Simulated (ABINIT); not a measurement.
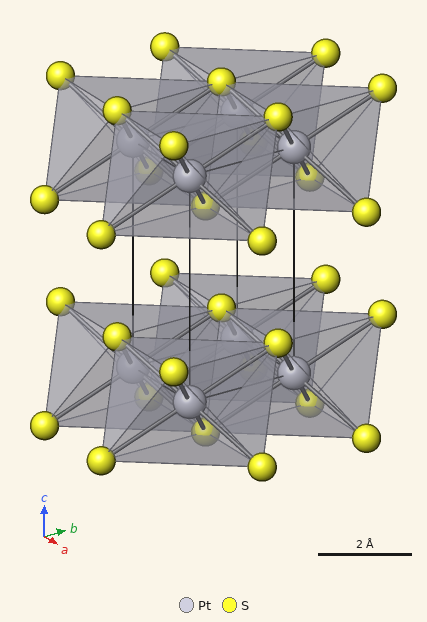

*The input geometry (polyhedral view of the cell of the calculation, seen slightly off an axis; polyhedra are completed across the faces of the cell).*

## PtS$_{2}$: positron calculation (part 1 of 2)

The run: positron calculation of PtS$_{2}$ (3 atoms in the cell). Method and program: Kohn-Sham DFT of a periodic cell, PBE, JTH PAW PBE v2.0, no spin polarisation (ABINIT 10.8.3).

The structure derives from an entry of the Crystallography Open Database.

**Input**
```
ndtset 2

pp_dirpath "./"
pseudos "Pt.GGA_PBE-JTH.xml, S.GGA_PBE-JTH.xml"

acell 3.5432 3.5432 5.0388 Angstrom
rprim
     1.0000000000     0.0000000000     0.0000000000
    -0.5000000000     0.8660254038     0.0000000000
     0.0000000000     0.0000000000     1.0000000000
ntypat 2
znucl 78 16
natom 3
typat 1 2 2
xred
            0.0            0.0            0.0
            2/3            1/3   0.7730000000
            1/3            2/3   0.2270000000

ecut 15.0
pawecutdg 30.0

ixc 11

nstep 80

iomode 3
prteig 0
prtebands 0
prtwf 0

kptopt1 1
ngkpt1 6 6 4
nshiftk1 1
shiftk1 0.0 0.0 0.0
nband1 15
occopt1 3
tsmear1 0.05 eV
tolvrs1 1.0e-10
prtden1 1

positron2 1
ixcpositron2 11
getden2 1
kptopt2 0
nkpt2 1
kpt2 0.0 0.0 0.0
nband2 1
occopt2 2
occ2 1.0
posocc2 1.0
toldfe2 1.0e-9
optforces2 0
optstress2 0
prtden2 0
```

Hardware: 1 thread of Arm Neoverse V1, 24 GiB of memory available, shared host.

Launched with:
```bash
abinit run.abi > log 2>&1
```

**The program's output**
```
.Version 10.8.3 of ABINIT
 DATASET    1 : space group P-3 m 1 (#164); Bravais hP (primitive hexag.)
================================================================================
 Values of the parameters that define the memory need for DATASET  1.
     intxc =       0    ionmov =       0      iscf =      17    lmnmax =      18
     lnmax =       6     mgfft =      36  mpssoang =       3    mqgrid =    3001
     natom =       3  nloc_mem =       2    nspden =       1   nspinor =       1
    nsppol =       1      nsym =      12    n1xccc =       1    ntypat =       2
    occopt =       3   xclevel =       2
       mpw =        1032          nfft =       20736          nkpt =          24
 PAW method is used; the additional fine FFT grid is defined by:
   mgfftf=        48    nfftf =     62208
================================================================================
================================================================================

 DATASET    2 : space group P-3 m 1 (#164); Bravais hP (primitive hexag.)
================================================================================
 Values of the parameters that define the memory need for DATASET  2.
     intxc =       0    ionmov =       0      iscf =      17    lmnmax =      18
     lnmax =       6     mgfft =      36  mpssoang =       3    mqgrid =    3001
     natom =       3  nloc_mem =       2    nspden =       1   nspinor =       1
    nsppol =       1      nsym =      12    n1xccc =       1    ntypat =       2
    occopt =       2   xclevel =       2
       mpw =         522          nfft =       20736          nkpt =           1
 PAW method is used; the additional fine FFT grid is defined by:
   mgfftf=        48    nfftf =     62208
================================================================================
================================================================================

--------------------------------------------------------------------------------
------------- Echo of variables that govern the present computation ------------
--------------------------------------------------------------------------------
 -outvars: echo values of preprocessed input variables --------
            acell      6.6956776093E+00  6.6956776093E+00  9.5219520032E+00 Bohr
              amu      1.95080000E+02  3.20660000E+01
             ecut      1.50000000E+01 Hartree
           getden1          0
           getden2          1
              ixc          11
      ixcpositron1          1
      ixcpositron2         11
           jdtset        1    2
           kptopt1          1
           kptopt2          0
         kptrlatt        6    0    0      0    6    0      0    0    4
          kptrlen1     3.80878080E+01
          kptrlen2     3.00000000E+01
            natom           3
            nband1         15
            nband2          1
           ndtset           2
            ngfft          24      24      36
          ngfftdg          36      36      48
             nkpt1         24
             nkpt2          1
            nstep          80
             nsym          12
           ntypat           2
           occopt1          3
           occopt2          2
        optforces1          2
        optforces2          0
        optstress1          1
        optstress2          0
        pawecutdg      3.00000000E+01 Hartree
         positron1          0
         positron2          1
           prtden1          1
           prtden2          0
        prtebands           0
           prteig           0
            prtwf           0
            rprim      1.0000000000E+00  0.0000000000E+00  0.0000000000E+00
                      -5.0000000000E-01  8.6602540380E-01  0.0000000000E+00
                       0.0000000000E+00  0.0000000000E+00  1.0000000000E+00
           shiftk1     0.00000000E+00  0.00000000E+00  0.00000000E+00
           shiftk2     5.00000000E-01  5.00000000E-01  5.00000000E-01
          spgroup         164
           toldfe1     0.00000000E+00 Hartree
           toldfe2     1.00000000E-09 Hartree
           tolvrs1     1.00000000E-10
           tolvrs2     0.00000000E+00
           tsmear1     1.83746611E-03 Hartree
           tsmear2     1.00000000E-02 Hartree
            typat      1  2  2
           useylm           1
           xangst      0.0000000000E+00  0.0000000000E+00  0.0000000000E+00
                       1.7716000000E+00  1.0228337369E+00  3.8949924000E+00
                      -6.5562370348E-17  2.0456674738E+00  1.1438076000E+00
            xcart      0.0000000000E+00  0.0000000000E+00  0.0000000000E+00
                       3.3478388047E+00  1.9328756351E+00  7.3604688985E+00
                      -1.2389492412E-16  3.8657512702E+00  2.1614831047E+00
             xred      0.0000000000E+00  0.0000000000E+00  0.0000000000E+00
                       6.6666666667E-01  3.3333333333E-01  7.7300000000E-01
                       3.3333333333E-01  6.6666666667E-01  2.2700000000E-01
            znucl       78.00000   16.00000

================================================================================

 chkinp: Checking input parameters for consistency, jdtset=   1.

 chkinp: Checking input parameters for consistency, jdtset=   2.

================================================================================
== DATASET  1 ==================================================================

--- !DatasetInfo
iteration_state: {dtset: 1, }
dimensions: {natom: 3, nkpt: 24, mband: 15, nsppol: 1, nspinor: 1, nspden: 1, mpw: 1032, }
cutoff_energies: {ecut:  15.0, pawecutdg:  30.0, }
electrons: {nelect:   2.20000000E+01, charge:   0.00000000E+00, occopt:   3.00000000E+00, tsmear:   1.83746611E-03, }
meta: {optdriver: 0, ionmov: 0, optcell: 0, iscf: 17, paral_kgb: 0, }
...

 Exchange-correlation functional for the present dataset will be:
  GGA: Perdew-Burke-Ernzerhof functional - ixc=11
  J.P.Perdew, K.Burke, M.Ernzerhof, PRL 77, 3865 (1996)

 Real(R)+Recip(G) space primitive vectors, cartesian coordinates (Bohr,Bohr^-1):
 R(1)=  6.6956776  0.0000000  0.0000000  G(1)=  0.1493501  0.0862273  0.0000000
 R(2)= -3.3478388  5.7986269  0.0000000  G(2)=  0.0000000  0.1724546  0.0000000
 R(3)=  0.0000000  0.0000000  9.5219520  G(3)=  0.0000000  0.0000000  0.1050205
 Unit cell volume ucvol=  3.6969680E+02 bohr^3
 Angles (23,13,12)=  9.00000000E+01  9.00000000E+01  1.20000000E+02 degrees

 Coarse grid specifications (used for wave-functions):

 getcut: wavevector=  0.0000  0.0000  0.0000  ngfft=  24  24  36
         ecut(hartree)=     15.000   => boxcut(ratio)=   2.05592

 Fine grid specifications (used for densities):

 getcut: wavevector=  0.0000  0.0000  0.0000  ngfft=  36  36  48
         ecut(hartree)=     30.000   => boxcut(ratio)=   2.04451

--- Pseudopotential description ------------------------------------------------
- pspini: atom type   1  psp file is ./Pt.GGA_PBE-JTH.xml
 Pseudopotential format is: paw10
 basis_size (lnmax)=  6 (lmn_size= 18), orbitals=   0   0   1   1   2   2
 Spheres core radius: rc_sph= 2.51621648
 Shapefunction is SIN type: shapef(r)=[sin(pi*r/rshp)/(pi*r/rshp)]**2
 Radius for shape functions =  2.25451594
 Compensation charge density is not taken into account in XC energy/potential

- pspini: atom type   2  psp file is ./S.GGA_PBE-JTH.xml
 Pseudopotential format is: paw10
 basis_size (lnmax)=  4 (lmn_size=  8), orbitals=   0   0   1   1
 Spheres core radius: rc_sph= 1.90380259
 Shapefunction is SIN type: shapef(r)=[sin(pi*r/rshp)/(pi*r/rshp)]**2
 Radius for shape functions =  1.40128485
 Compensation charge density is not taken into account in XC energy/potential

   8.43971520E+02                                ecore*ucvol(ha*bohr**3)
--------------------------------------------------------------------------------

================================================================================

--- !BeginCycle
iteration_state: {dtset: 1, }
solver: {iscf: 17, nstep: 80, nline: 4, wfoptalg: 10, }
tolerances: {tolvrs: 1.00E-10, }
...

     iter   Etot(hartree)      deltaE(h)  residm     nres2
 ETOT  1  -47.635160604828    -4.764E+01 8.182E-02 1.510E+01
 ETOT  2  -47.814788013950    -1.796E-01 9.988E-03 1.489E+01
 ETOT  3  -47.681130484679     1.337E-01 5.534E-03 1.243E+00
 ETOT  4  -47.698027675476    -1.690E-02 1.809E-03 2.552E-01
 ETOT  5  -47.698725393840    -6.977E-04 4.555E-03 3.840E-02
 ETOT  6  -47.698878762712    -1.534E-04 1.168E-03 2.082E-02
 ETOT  7  -47.698758735363     1.200E-04 1.606E-03 7.272E-03
 ETOT  8  -47.698766822103    -8.087E-06 3.311E-04 1.695E-03
 ETOT  9  -47.698763237730     3.584E-06 3.882E-04 4.361E-04
 ETOT 10  -47.698761652389     1.585E-06 1.136E-04 1.365E-05
 ETOT 11  -47.698762457325    -8.049E-07 2.167E-04 8.671E-06
 ETOT 12  -47.698762482069    -2.474E-08 1.222E-04 9.720E-06
 ETOT 13  -47.698762479682     2.387E-09 2.180E-04 9.143E-06
 ETOT 14  -47.698762535872    -5.619E-08 1.140E-04 2.789E-07
 ETOT 15  -47.698762536236    -3.648E-10 1.924E-04 2.990E-08
 ETOT 16  -47.698762548824    -1.259E-08 9.429E-05 4.504E-08
 ETOT 17  -47.698762540776     8.048E-09 1.515E-04 5.258E-10
 ETOT 18  -47.698762542096    -1.320E-09 7.084E-05 2.116E-09
 ETOT 19  -47.698762540703     1.393E-09 1.092E-04 1.162E-10
 ETOT 20  -47.698762540252     4.508E-10 4.950E-05 2.409E-11

 At SCF step   20       nres2   =  2.41E-11 < tolvrs=  1.00E-10 =>converged.

 Cartesian components of stress tensor (hartree/bohr^3)
  sigma(1 1)= -4.49419248E-04  sigma(3 2)=  0.00000000E+00
  sigma(2 2)= -4.49419248E-04  sigma(3 1)=  0.00000000E+00
  sigma(3 3)= -3.78871311E-04  sigma(2 1)=  0.00000000E+00

--- !ResultsGS
iteration_state: {dtset: 1, }
comment   : Summary of ground state results
lattice_vectors:
- [  6.6956776,   0.0000000,   0.0000000, ]
- [ -3.3478388,   5.7986269,   0.0000000, ]
- [  0.0000000,   0.0000000,   9.5219520, ]
lattice_lengths: [   6.69568,    6.69568,    9.52195, ]
lattice_angles: [ 90.000,  90.000, 120.000, ] # degrees, (23, 13, 12)
lattice_volume:   3.6969680E+02
convergence: {deltae:  4.508E-10, res2:  2.409E-11, residm:  4.950E-05, diffor: null, }
etotal    :  -4.76987625E+01
entropy   :   0.00000000E+00
fermie    :   2.63652271E-01
cartesian_stress_tensor: # hartree/bohr^3
- [ -4.49419248E-04,   0.00000000E+00,   0.00000000E+00, ]
- [  0.00000000E+00,  -4.49419248E-04,   0.00000000E+00, ]
- [  0.00000000E+00,   0.00000000E+00,  -3.78871311E-04, ]
pressure_GPa:   1.2531E+01
xred      :
- [  0.0000E+00,   0.0000E+00,   0.0000E+00, Pt]
- [  6.6667E-01,   3.3333E-01,   7.7300E-01,  S]
- [  3.3333E-01,   6.6667E-01,   2.2700E-01,  S]
cartesian_forces: # hartree/bohr
- [  5.36195713E-29,  -9.28718218E-29,  -0.00000000E+00, ]
- [  3.75336999E-28,  -4.64359109E-28,  -2.69476615E-02, ]
- [ -4.28956571E-28,   5.57230931E-28,   2.69476615E-02, ]
force_length_stats: {min:   1.07239143E-28, max:   2.69476615E-02, mean:   1.79651076E-02, }
...

 Integrated electronic density in atomic spheres:
 ------------------------------------------------
 Atom  Sphere_radius  Integrated_density
    1        2.51622          8.88106459
    2        1.90380          3.58957051
    3        1.90380          3.58957051

================================================================================

 ----iterations are completed or convergence reached----

 Mean square residual over all n,k,spin=   16.446E-08; max=  49.500E-06
 reduced coordinates (array xred) for    3 atoms
       0.000000000000      0.000000000000      0.000000000000
       0.666666666667      0.333333333333      0.773000000000
       0.333333333333      0.666666666667      0.227000000000
 rms dE/dt=  1.2096E-01; max dE/dt=  2.5659E-01; dE/dt below (all hartree)
    1       0.000000000000      0.000000000000      0.000000000000
    2      -0.000000000000      0.000000000000      0.256594339066
    3       0.000000000000     -0.000000000000     -0.256594339066

 cartesian coordinates (angstrom) at end:
    1      0.00000000000000     0.00000000000000     0.00000000000000
    2      1.77160000000000     1.02283373691472     3.89499240000000
    3     -0.00000000000000     2.04566747382944     1.14380760000000

 cartesian forces (hartree/bohr) at end:
    1      0.00000000000000    -0.00000000000000    -0.00000000000000
    2      0.00000000000000    -0.00000000000000    -0.02694766146472
    3     -0.00000000000000     0.00000000000000     0.02694766146472
 frms,max,avg= 1.2703249E-02 2.6947661E-02   0.000E+00  0.000E+00  0.000E+00 h/b
```
